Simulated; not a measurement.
# ReB₂: single-point calculation

ReB₂ (6 atoms in the cell), computed with DFT, PBE, dispersion d4, plane waves, PAW, spin-polarised.

The structure derives from an entry of the Crystallography Open Database.

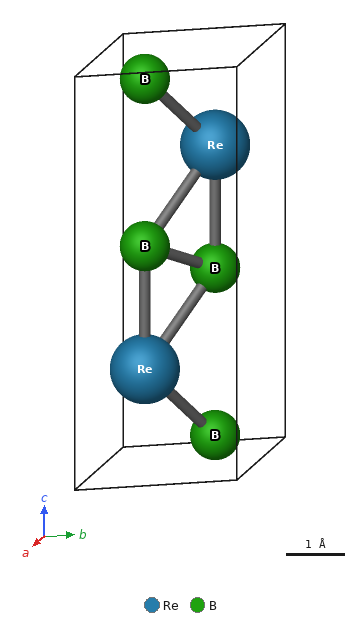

*The structure as given in the input (ball-and-stick view of the cell of the calculation, set on other vectors, seen slightly off an axis). An atom can appear more than once, as a periodic image.*

### Key numbers

```tsv
quantity	value
outcome	converged
space group (tolerance 0.01 Å)	P6₃/mmc (194)
electrons treated	42
free energy	−22364.9385 eV
Fermi energy	18.216 eV
gap on the k-point mesh	none (metallic)
net moment of the cell	0.00 μB
integrated absolute moment	0.00 μB
pressure	−6.72 GPa
largest force (length of the vector)	0.029 eV/Å
hardware	4 threads of Arm Neoverse V2, 24 GiB of memory available, shared host
wall time	13 s (CPU time 51 s)
peak memory	0.79 GiB
```

### Notes

Settings chosen away from the usual ones: magnetization set to {"spin_polarized": true}; hamiltonian.dispersion set to d4. Warnings of the run: some starting moments were not kept; the k-point mesh lowers the symmetry that the run can use. Spin–orbit coupling is left out, which matters for Re. The cell is under a tension of 6.7 GPa at this level, so it is not at its equilibrium volume.

### Input
```yaml
crystal:
  lattice:
    - [2.9098657157, 0.0, 0.0]
    - [0.0, 7.4967640949, 0.0]
    - [1.4549328579, 0.0, 2.5200176314]
  atoms:
    - { symbol: Re, position: [0.3333333333, 0.75, 0.3333333333], spin: 0.2 }
    - { symbol: Re, position: [0.6666666667, 0.25, 0.6666666667], spin: 0.2 }
    - { symbol: B, position: [0.3333333333, 0.4523815868, 0.3333333333], spin: 0.2 }
    - { symbol: B, position: [0.6666666667, 0.9523815868, 0.6666666667], spin: 0.2 }
    - { symbol: B, position: [0.3333333333, 0.0476184132, 0.3333333333], spin: 0.2 }
    - { symbol: B, position: [0.6666666667, 0.5476184132, 0.6666666667], spin: 0.2 }
basis:
  ecutwfc: 420
kpoints:
  mp_grid: { grid: [12, 5, 14] }
hamiltonian:
  xc: pbe
  dispersion: d4
scf:
  occupations: { method: gaussian, width: 0.1 }
output:
  forces: true
  eigenvalues: true
  stress: true
magnetization:
  spin_polarized: true
```

Launch command:
```bash
dft run input.yaml --threads 4 --pin off --max-ram 10240MiB --backend cpu --events-out ev --progress --plain --runs-dir out
```

### The program's output
```
Warning: crystal.symmetry: narrowed to the stabiliser of the k-point mesh — unitary ops 24 → 4; excluded 20 operations that carry a point of the 12×5×14 mesh (shift [0, 0, 0]) off the mesh (the run samples exactly the mesh kpoints.mp_grid names, as under crystal.symmetry.detect: false, and its converged state has the mesh's symmetry, not the crystal's; ε∞, the Born charges and the force constants of a linear response (`dielectric:` by the response, `phonons.method: dfpt`) are averaged over those of the crystal's operations that the state keeps within a tolerance, where `mesh_tensors`, `unaveraged_element` or `gamma_mean_max_change_ev_ang2` stands beside them; a row that `dielectric.field_direction` solves alone is averaged likewise, with nothing beside; a Γ-centred mesh of equal divisions is mapped onto itself by every operation and keeps the whole group, as does a half-shifted one under kpoints.further_shifts: images)
Engine: dft, aarch64-unknown-linux-gnu
Pseudopotentials: kind: paw
Pseudopotential: Re, paw, valence charge 15, recommended cutoff 420 eV (normal), Re.paw
Pseudopotential: B, paw, valence charge 3, recommended cutoff 420 eV (normal), B.paw
Functional definition: PBE
  parameter kappa = 0.804
  parameter beta = 0.06672455060314922
  exchange = pbe_x(kappa = kappa, mu = beta*pi^2/3)
  correlation = pbe_c(beta = beta)
Crystal: 6 atoms, lattice volume = 54.973 Å³
Basis set: ecut = 420 eV, 1069 PW (Γ), exchange–correlation on 40×108×40 points (8 copies of the dense FFT grid, shifted against one another)
Bands: 28, of which v1, the nominal top of the filled ones, is band 21 counted from 1 (20 counted from 0)
Symmetry: 4 space group operations
k-points: 258 of 840
Non-local potential: Re, projectors of the file, l = 0: 3, l = 1: 2, l = 2: 2, l = 3: 1
Non-local potential: B, projectors of the file, l = 0: 2, l = 1: 2, l = 2: 1
PAW form: soft (Blöchl's): semilocal exchange-correlation on the pseudo side does not see the compensation charge
PAW one-centre angular grid: Re, 590 points (default); XC on 64 Gauss nodes
PAW one-centre angular grid: B, 110 points (default); XC on 64 Gauss nodes
Initial density: superposition of atomic densities (chi_scale 0.1, normalization cell)
Starting moments: Σ|m| = 1.2 μB on 6 of 6 sites
Initial wavefunctions: pseudopotential atomic-orbital guess
Functional: x = pbe(κ = 0.804, μ = 0.2195149727645171), c = pbe(β = 0.06672455060314922)
SCF iter   1: F=—  HF=-22342.303587 eV  |F-HF|=—  |Δ(HF+E_count)|=         —  Δρ=3.64e-2 (↑3.64e-2 ↓3.61e-2)  dr2=3.07e0  dr2_m=6.71e-2  M=0.043 μB ∫|m|=0.053 μB  β_m=0.30  ethr=3.10e-3  ⟨swp⟩=5.8  Hψ=57786  notcnv=0
Mixer restart at iter 1: flushing history
preconditioner: auto → Kerker (q_TF=auto, 2.609 Å⁻¹)  [metal: Δε(μ)=0.003 eV  Ē_g=9.545 eV  σ=0.100 eV  W_gap=0.02  n_scr=12 (ndim 8)  ℏωp=25.5 eV  f_vac=0.000  D(μ)=1.09/eV (n_scr^D=4)]
spin=Collinear: Kerker preconditioning applied to the charge; magnetization (m = ρ↑ − ρ↓) channel mixes plain (no charge-response kernel on spin).
SCF iter   2: F=—  HF=-22353.266206 eV  |F-HF|=—  |Δ(HF+E_count)|=    1.10e1  Δρ=2.86e-2 (↑2.86e-2 ↓2.86e-2)  dr2=2.14e0  dr2_m=3.37e-2  M=0.031 μB ∫|m|=0.041 μB  β_m=0.63  ethr=3.10e-3  ⟨swp⟩=2.0  Hψ=21270  notcnv=0  defer=823
SCF iter   3: F=—  HF=-22364.628894 eV  |F-HF|=—  |Δ(HF+E_count)|=    1.14e1  Δρ=6.05e-3 (↑6.05e-3 ↓5.77e-3)  dr2=1.21e-1  dr2_m=5.77e-4  M=-0.004 μB ∫|m|=0.004 μB  β_m=0.82  ethr=3.10e-3  ⟨swp⟩=3.2  Hψ=28782  notcnv=0  defer=823
SCF iter   4: F=—  HF=-22364.929964 eV  |F-HF|=—  |Δ(HF+E_count)|=   3.01e-1  Δρ=2.36e-3 (↑2.27e-3 ↓2.36e-3)  dr2=1.86e-2  dr2_m=1.13e-5  M=0.000 μB ∫|m|=0.001 μB  β_m=0.91  ethr=2.89e-4  ⟨swp⟩=2.5  Hψ=24626  notcnv=0  defer=824
SCF iter   5: F=—  HF=-22364.938731 eV  |F-HF|=—  |Δ(HF+E_count)|=   8.77e-3  Δρ=6.32e-4 (↑6.28e-4 ↓6.32e-4)  dr2=1.12e-3  dr2_m=2.45e-7  M=0.000 μB ∫|m|=0.000 μB  β_m=0.96  ethr=4.43e-5  ⟨swp⟩=2.0  Hψ=21029  notcnv=0  defer=863
SCF iter   6: F=—  HF=-22364.938525 eV  |F-HF|=—  |Δ(HF+E_count)|=   2.06e-4  Δρ=1.14e-4 (↑1.14e-4 ↓1.12e-4)  dr2=2.97e-5  dr2_m=9.31e-9  M=-0.000 μB ∫|m|=0.000 μB  β_m=0.98  ethr=2.67e-6  ⟨swp⟩=2.0  Hψ=20732  notcnv=0  defer=872
SCF iter   7: F=—  HF=-22364.938523 eV  |F-HF|=—  |Δ(HF+E_count)|=   1.91e-6  Δρ=3.45e-5 (↑3.36e-5 ↓3.45e-5)  dr2=5.23e-6  dr2_m=4.23e-10  M=0.000 μB ∫|m|=0.000 μB  β_m=0.99  ethr=7.08e-8  ⟨swp⟩=2.1  Hψ=21051  notcnv=0  defer=872
SCF iter   8: F=—  HF=-22364.938523 eV  |F-HF|=—  |Δ(HF+E_count)|=   1.75e-7  Δρ=5.55e-6 (↑5.45e-6 ↓5.55e-6)  dr2=5.67e-8  dr2_m=2.22e-11  M=-0.000 μB ∫|m|=0.000 μB  β_m=0.99  ethr=1.24e-8  ⟨swp⟩=2.0  Hψ=21055  notcnv=0  defer=872
SCF iter   9: F=-22364.938523 eV  HF=-22364.938523 eV  |F-HF|=1.59e-8  |Δ(HF+E_count)|=   2.06e-8  Δρ=2.04e-6 (↑2.02e-6 ↓2.04e-6)  dr2=1.91e-8  dr2_m=9.89e-14  M=0.000 μB ∫|m|=0.000 μB  ethr=1.35e-10  ⟨swp⟩=8.9  Hψ=61191  notcnv=0
SCF 1 converged in 9 iterations: F = -22364.938523 eV  dr2 = 1.91e-8
  greatest PAW one-centre occupation: 1.000 electrons in one spin orbital (limit 2), on the Re atom at site 1 (counted from 0), in its partial waves of l = 0
```

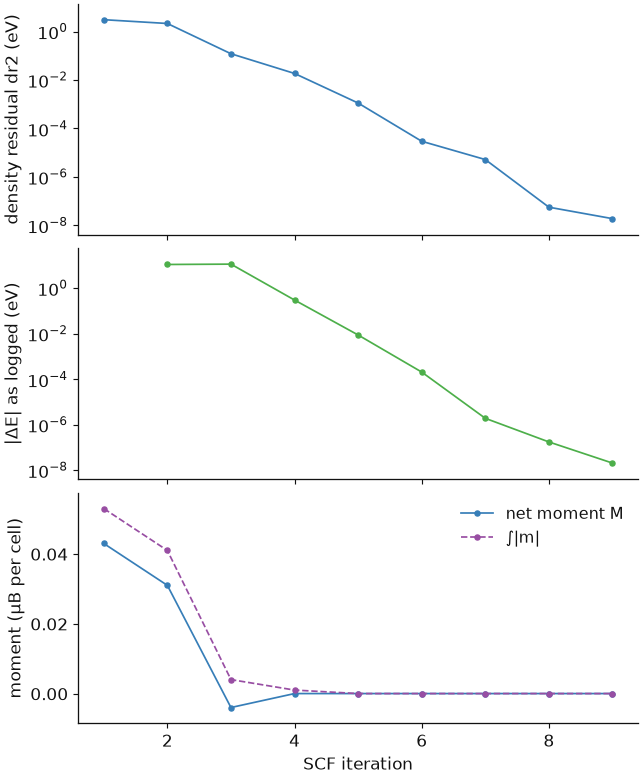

*Convergence of the self-consistent field: density residual dr2, size of the energy change and magnetic moment against the SCF iteration.*

The residual falls at every step. The net moment stays at 0.0 μB per cell, and ∫|m| falls to zero.

```
WARN: the starting moments were not kept: the SCF closed with an absolute magnetisation of 2.6e-7 μB, where they sum to 1.2 μB in size (6 sites). That is at most 0.1 of that sum. Measured as dr2_m measures the in/out step, that magnetisation stands 6.2e-15 eV from none, at or under the dr2_threshold of 1.0e-7 eV: it is no larger than a step whose dr2_m would equal this threshold. The system may hold no moment; this SCF shows only that its start led to no more than that. To try another start: raise the starting moments (crystal.atoms[].spin, magnetization.per_species, magnetization.initial_magnetization, or on a non-collinear deck that types none of these the spinor_matrix: blocks that start its atoms; where the total moment is fixed, keep their sum and leave initial_magnetization as it is; typed ones take the place of any that the run laid by itself, positive ones on a crystal's lanthanoids without a Hubbard term where scf.initial_density.shell_occupations: [] is typed) or, if the notice of its spin-set hold's release reads "site moments contracting" or "site moments show no strong build", lengthen the hold (scf.mixing.spin_hold: { on: { confirm: 4 } }). Each may lead to a state that holds a moment. A second SCF, from the converged charge density, with the starting moments and any scf.initial_density.shell_occupations laid on it anew, would have followed, and was not run: the deck does not ask for one (magnetization.retry_lost_moments is false, the default). To let it run, set magnetization.retry_lost_moments: true and run the deck again, where that key's refused combinations let it; where memory then withholds it, that run's warning says so.
SCF converged after 9 iterations
Magnetization: 0.0000 μB (21.0000 up, 21.0000 down)
Absolute magnetization: 0.0000 μB (∫|ρ↑−ρ↓|, with the PAW one-centre terms)
Spin contamination: 0.0000 ħ² per cell (⟨S²⟩ above its minimum at these occupations)
Per-site moments (μB) at R_I (Å): [(5.800936289423012e-8, 0.9203597015492847), (5.800936286557494e-8, 0.9203597015492847), (-1.776805028253917e-8, 0.7529893263467201), (-1.7768050264600847e-8, 0.7529893263467201), (-1.7768050262543338e-8, 0.7529893263467201), (-1.7768050303402252e-8, 0.7529893263467201)]
Free energy (F): -22364.938523 eV
Harris-Foulkes:  -22364.938523 eV  (|F-HF|=1.59e-8)
Internal energy: -22364.934417 eV  (E = F + TS)
E sigma→0 (E₀):  -22364.936470 eV
Entropy (-TS):   -0.004106 eV (-0.684 meV/atom)
Fermi energy:    18.215925 eV
--- Per-component energies (eV) ---
  E_band       = -195.859426
  E_kinetic    = 1282.845824
  E_local      = -2122.362235  (includes V_loc(G=0)·N_el)
  E_nonlocal   = 139.455486
  E_hartree    = 782.776820
  E_xc         = -939.681246
  E_vxc        = -765.000616  (∫ρ·V_xc dr)
  E_paw        = -17631.622502  (= ΣΔE_a)
  E_vpaw       = -296.346013  (= ΣTr[D̂ρ^β])
  E_aug_tail   = -0.000161  (compensation charges beyond the density's cutoff)
  E_ewald      = -3873.817357
  E_disp       = -2.529046  (pairwise vdW)
  E_smearing   = -0.004106  (= −TS)
  E_closure    = -0.000000  (closes the sum)
  Σ components = -22364.938523   (vs F -22364.938523, Δ=0.00e0)
--- Forces (eV/Å), atoms counted from 1 ---
  atom   1  Re    -0.00332830    -0.00000000    -0.00288732
  atom   2  Re     0.00332830     0.00000000     0.00288732
  atom   3  B     -0.00232708    -0.02920385    -0.00224508
  atom   4  B      0.00232708    -0.02920385     0.00224508
  atom   5  B     -0.00232708     0.02920385    -0.00224508
  atom   6  B      0.00232708     0.02920385     0.00224508
  max |Σ_I F_I| component: 3.47e-18 eV/Å
--- Stress (GPa, compression-positive) ---
       -6.162958       0.000000      -0.058384
        0.000000      -7.718663      -0.000000
       -0.058384      -0.000000      -6.276072
  P = ⅓ Tr σ = -6.7192 GPa (-67.192 kbar)
--- Band table (eV; the first three rows and the last of 516) ---
  k-point 0 ↑: bands = ["-61.9189", "-61.9187", "-23.9898", "-23.9653", "-23.5588", "-23.5583", "-23.5572", "-23.5567", "4.1068", "6.3176", "8.3305", "11.3462", "14.6465", "14.7465", "15.5903", "15.5909", "15.9146", "15.9152", "16.1011", "16.1014", "18.4158", "18.4162", "20.5443", "20.5446", "22.0605", "23.2050", "23.2050", "23.9276"]
  k-point 1 ↑: bands = ["-61.9171", "-61.9169", "-23.9851", "-23.9612", "-23.5870", "-23.5854", "-23.5655", "-23.5638", "4.2184", "6.3800", "8.4947", "11.4863", "14.4425", "14.5882", "15.4206", "15.6731", "15.7537", "15.9281", "16.0870", "16.1262", "18.0549", "18.3592", "20.3167", "20.3942", "22.4770", "23.1827", "23.2205", "23.9967"]
  k-point 2 ↑: bands = ["-61.9119", "-61.9117", "-23.9720", "-23.9498", "-23.6667", "-23.6652", "-23.5844", "-23.5825", "4.5461", "6.5669", "8.9616", "11.8706", "13.7602", "14.2590", "15.0904", "15.4151", "15.4992", "15.9061", "15.9531", "16.5749", "17.3664", "18.1901", "19.8111", "20.0745", "22.9495", "23.2621", "23.6608", "24.1395"]
  k-point 257 ↓: bands = ["-61.8812", "-61.8812", "-24.1170", "-24.1162", "-23.8894", "-23.8872", "-23.6925", "-23.6916", "8.1367", "8.4136", "9.7137", "10.1369", "11.9874", "12.5398", "13.3816", "13.6828", "14.2747", "14.8787", "16.6139", "16.9516", "19.4203", "20.4924", "21.0520", "21.4531", "21.8942", "21.9004", "23.5612", "24.1416"]
```

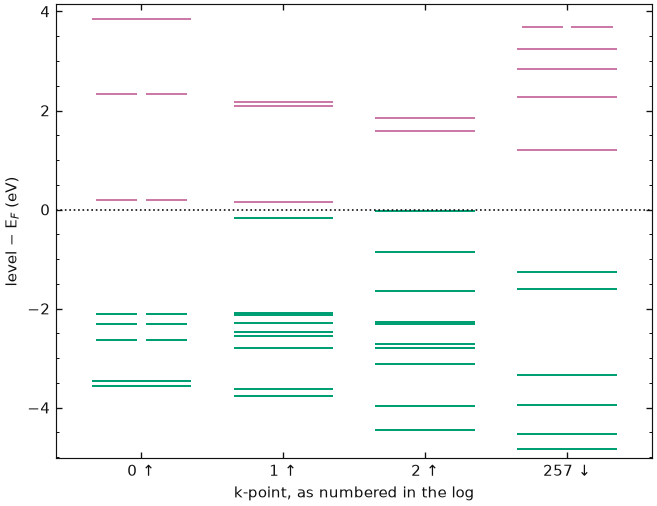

*Kohn–Sham levels near the Fermi level (dotted) at the few k-points that the log prints; levels within 0.02 eV of each other stand side by side.*

The system is metallic on the full mesh.
